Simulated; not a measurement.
# Thermal conductivity of cubic BN

BN, cubic, space group F4̄3m (No. 216), with a = 3.581 Å. LDA force constants from the program, at the computed lattice constants; third-order terms from a 4 × 4 × 4 supercell, between atoms up to 4.5 Å apart, 29 × 29 × 29 phonon wavevectors.

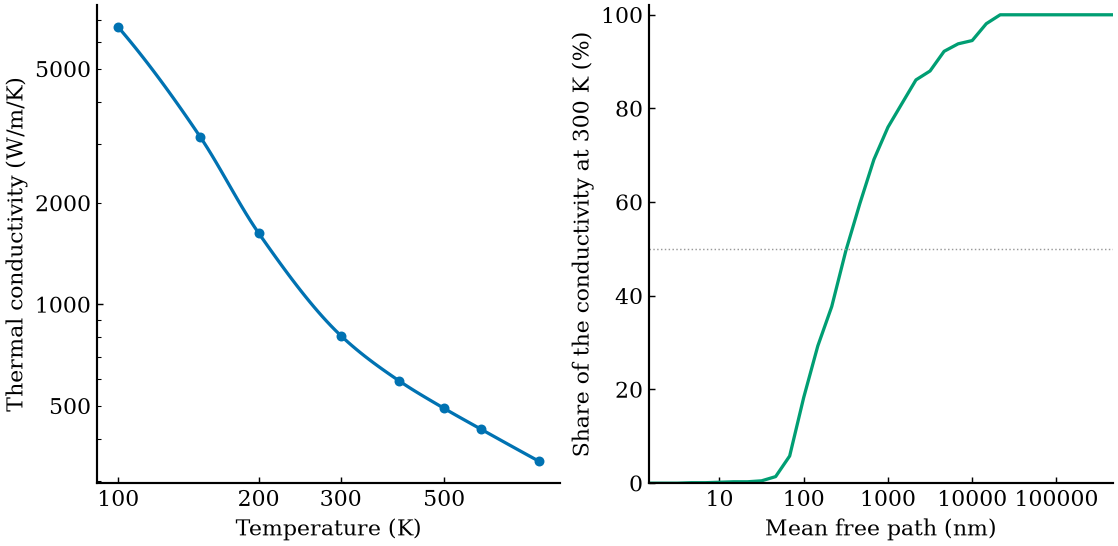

At 300 K the lattice conducts 810 W/m/K. From 300 K up the conductivity falls as T to the power −0.87, near but not exactly 1/T. Half of the heat at 300 K is carried by phonons with mean free paths under 320 nm. A film or grain of 300 nm would therefore conduct clearly worse than the bulk. Steps at the longest paths come from the finite mesh of wavevectors. Heat carried by coherences between modes is counted too, which can flatten the curve where phonons are strongly damped. Three-phonon scattering and scattering by natural isotopes are included in the relaxation-time approximation, which counts normal processes as resistive and so tends to lie low. Four-phonon processes, which would lower the values, aren't included, nor are surfaces and defects, which limit real samples at low temperature.

Measured cost: 1.7 min on 1 × NVIDIA GB200 with 18 threads of Arm Neoverse V2, shared host (finite-displacement phonons and thermal conductivity, LDA, BN, 2 atoms in the unit cell, k-mesh 8×8×8, cutoff 420 eV, supercell 4×4×4, third-order supercell 4×4×4, dense mesh 29×29×29).
